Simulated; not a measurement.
# Optical response of BaTiO₃

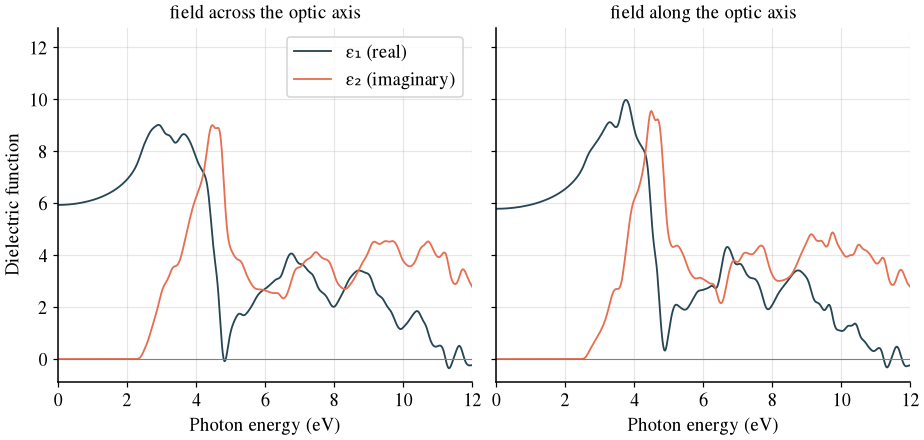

BaTiO₃, tetragonal, space group P4mm (No. 99), with a = 4.000 Å and c = 4.018 Å. The run used r²SCAN, for independent particles, on a mesh of 8 × 8 × 8 k-points with the bands interpolated in between, with Gaussian lines of 0.17 eV full width.

With the ions held still, the dielectric constant at zero frequency is 5.94 with the field across the optic axis; its root, 2.44, is the refractive index between the lattice vibrations and the gap. ε₂ is largest at 4.5 eV, where it reaches 9.01, with further clear peaks at 7.5, 9.7 and 10.7 eV. With the field along the optic axis, ε₁ starts from 5.79 (an index of 2.41). ε₂ is largest at 4.5 eV, where it reaches 9.56, with further clear peaks at 7.7, 9.7 and 11.7 eV. The smallest vertical gap is 2.44 eV.

The attraction between electron and hole is left out; it would move strength to lower energies. Local fields are left out too. The smallest gap of all, 2.19 eV, is indirect; the weak absorption that sets in there needs phonons and is missing here. r²SCAN as a rule gives too small gaps, so direct absorption probably starts at a higher energy in the real crystal.

Values given without a source come from calculations.

Cost of the run (SCF, optical response and bands, r2SCAN, BaTiO3, 5 atoms, k-mesh 6×6×6, cutoff 500 eV, dense mesh 8×8×8): 99 s of wall time on 4 threads of Intel Xeon at 2.50GHz (Skylake/Cascade Lake), shared host.
